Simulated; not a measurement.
## Energy of Ir along a strain of the cell

System: Ir (2 atoms in the cell).
Method: DFT LDA, scalar-relativistic, plane waves, PAW, PAW set soft_1, no spin polarisation.

The 7 runs differ only in the geometry, by a strain of the cell at fixed fractional positions. Against run 4, the strain is εxx = η and εyy = η. The structure derives from a Materials Project entry.

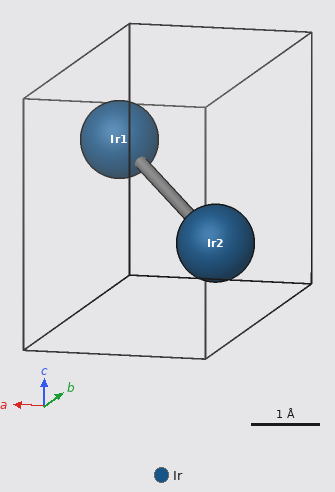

Figure 1. The structure of run 4 (ball-and-stick view of the cell of the calculation, seen at an oblique angle; atoms are numbered from 1 in the order of the input).

### Input of run 4
```yaml
crystal:
  lattice:
    - [2.7052421931, 0.0, 0.0]
    - [-1.3526210966, 2.3428084626, 0.0]
    - [0.0, 0.0, 4.3131]
  atoms:
    - { symbol: Ir, position: [0.6666666667, 0.3333333333, 0.75] }
    - { symbol: Ir, position: [0.3333333333, 0.6666666667, 0.25] }
basis:
  ecutwfc: 420
kpoints:
  mp_grid: { grid: [18, 18, 10] }
hamiltonian:
  xc: lda
  pseudopotentials: { kind: paw, paw: { folder: soft_1 } }
scf:
  occupations: { method: gaussian, width: 0.15 }
output:
  forces: true
  stress: true
  eigenvalues: true
```

Command:
```bash
dft run input.yaml --threads 1 --pin off --max-ram 2048MiB --backend cpu --events-out ev --progress --plain --runs-dir out
```

Run 5 differs from it as follows:
```diff
-    - [2.7052421931, 0.0, 0.0]
-    - [-1.3526210966, 2.3428084626, 0.0]
+    - [2.7684, 0.0, 0.0]
+    - [-1.3842, 2.3975047278, 0.0]
```

### Results, with one run withheld

| run | strain parameter η (%) | free energy per atom, from the lowest run given (meV) | pressure (GPa) |
| --- | --- | --- | --- |
| 1 | −6.9991 | 583.60 | 98.78 |
| 2 | −4.6666 | 251.92 | 60.05 |
| 3 | −2.3341 | 67.95 | 30.21 |
| 4 | 0.0000 | 0.00 | 7.36 |
| 5 | 2.3346 | ? | ? |
| 6 | 4.6672 | 113.05 | −22.86 |
| 7 | 6.9997 | 253.44 | −32.46 |

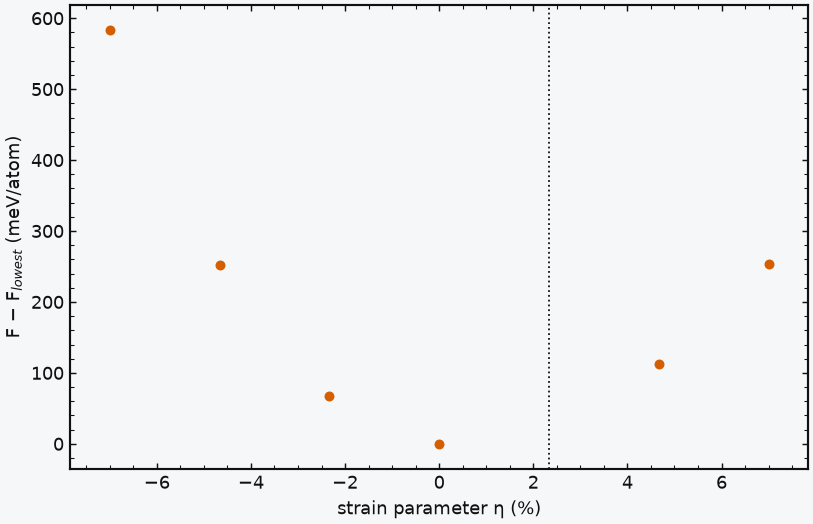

Figure 2. Free energy per atom of the runs given; the dotted line marks run 5.

Fit the runs given and predict run 5.

A cubic polynomial in the coordinate, fitted to the 6 runs given, misses them by at most 2.30 meV per atom. With x = η + 0.3888, it reads F = 2.5164 − 14.799 x + 8.9344 x² − 0.31815 x³ (meV per atom). At run 5 it gives 22.05 meV per atom, and the run itself gives 22.54. The fit has its minimum at η = 0.4797 %.

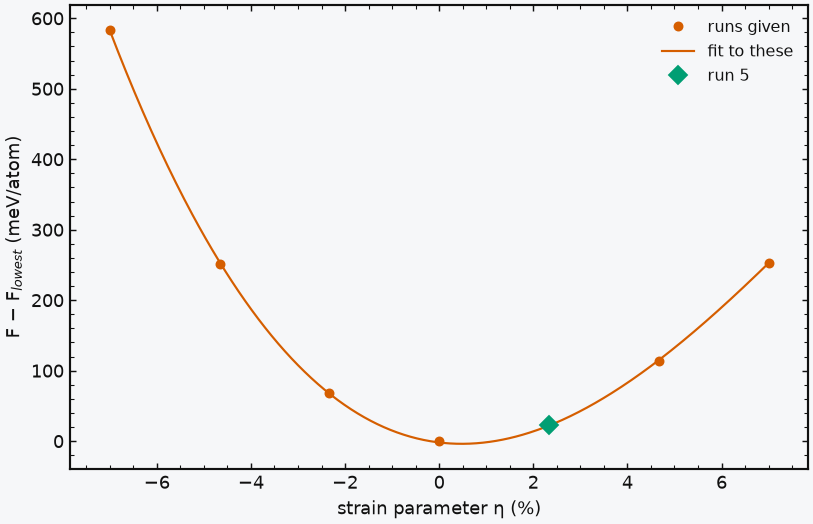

Figure 3. The fit and the withheld run.

### Output, shortened to warnings, some set-up lines, iterations and results (run 5)
```
Warning: [file] the record states the generating functional pbe (its physics header spells it `PBE`), which answers neither for hamiltonian.xc's functional nor for the lda family's — results may be inconsistent (PPs are generated against a specific XC)
Basis set: ecut = 420 eV, 567 PW (Γ)
Symmetry: 24 space group operations
k-points: 222 of 3240
Initial density: superposition of atomic densities (chi_scale 0.1, normalization cell)
[...]
SCF iter   1: F=—  HF=-23329.082387 eV  |F-HF|=—  |Δ(HF+E_count)|=         —  Δρ=4.37e-2  dr2=4.87e-1  ethr=3.10e-3  ⟨swp⟩=4.5  Hψ=17867  notcnv=0
SCF iter   2: F=—  HF=-23328.956089 eV  |F-HF|=—  |Δ(HF+E_count)|=   1.26e-1  Δρ=2.51e-2  dr2=1.55e-1  ethr=1.43e-3  ⟨swp⟩=1.9  Hψ=7133  notcnv=0  defer=3
SCF iter   3: F=—  HF=-23328.900273 eV  |F-HF|=—  |Δ(HF+E_count)|=   5.58e-2  Δρ=1.51e-3  dr2=2.25e-4  ethr=4.57e-4  ⟨swp⟩=2.0  Hψ=7443  notcnv=0  defer=3
SCF iter   4: F=—  HF=-23328.900452 eV  |F-HF|=—  |Δ(HF+E_count)|=   1.79e-4  Δρ=2.01e-4  dr2=9.57e-6  ethr=6.61e-7  ⟨swp⟩=2.1  Hψ=7942  notcnv=0  defer=3
SCF iter   5: F=—  HF=-23328.900447 eV  |F-HF|=—  |Δ(HF+E_count)|=   4.59e-6  Δρ=3.65e-5  dr2=1.56e-7  ethr=2.81e-8  ⟨swp⟩=2.1  Hψ=6839  notcnv=0  defer=3
SCF iter   6: F=-23328.900447 eV  HF=-23328.900447 eV  |F-HF|=9.86e-10  |Δ(HF+E_count)|=   2.75e-8  Δρ=8.16e-6  dr2=7.59e-9  ethr=2.94e-10  ⟨swp⟩=4.8  Hψ=17494  notcnv=0
SCF 1 converged in 6 iterations: F = -23328.900447 eV  dr2 = 7.59e-9
SCF converged after 6 iterations
Free energy (F): -23328.900447 eV
Harris-Foulkes:  -23328.900447 eV  (|F-HF|=9.86e-10)
Internal energy: -23328.872008 eV  (E = F + TS)
E sigma→0 (E₀):  -23328.886228 eV
Entropy (-TS):   -0.028439 eV (-14.220 meV/atom)
Fermi energy:    25.232381 eV
--- Per-component energies (eV) ---
  E_band       = -188.803571
  E_kinetic    = 1080.961466
  E_local      = -2241.289025  (includes V_loc(G=0)·N_el)
  E_nonlocal   = 393.693148
  E_hartree    = 832.181475
  E_xc         = -458.424762
  E_vxc        = -513.539596  (∫ρ·V_xc dr)
  E_paw        = -17988.174858  (= ΣΔE_a)
  E_vpaw       = -572.990177  (= ΣTr[D̂ρ^β])
  E_aug_tail   = 0.000681  (compensation charges beyond the density's cutoff)
  E_ewald      = -4948.643500
  E_core_change = 0.823366  (= ΣΔE_core)
  E_smearing   = -0.028439  (= −TS)
  E_closure    = 0.000000  (closes the sum)
  Σ components = -23328.900447   (vs F -23328.900447, Δ=0.00e0)
--- Forces (eV/Å), atoms counted from 1 ---
  atom   1  Ir     0.00000000    -0.00000000     0.00000000
  atom   2  Ir     0.00000000     0.00000000     0.00000000
  max |Σ_I F_I| component: 9.25e-18 eV/Å
--- Stress (GPa, compression-positive) ---
      -14.727678      -0.000000       0.000000
       -0.000000     -14.727678       0.000000
        0.000000       0.000000      -0.308163
  P = ⅓ Tr σ = -9.9212 GPa (-99.212 kbar)
```

The program warns: the PAW datasets were made with another functional. Spin–orbit coupling is left out, which matters for Ir.

Cost: 7 timed runs behind this (LDA single point; inputs of 2 atoms) needed 8.5 to 11 s of wall time each (median 9.8 s), on one thread of Arm Neoverse N1. The hosts were shared, so the times are rough. The program was a development build.
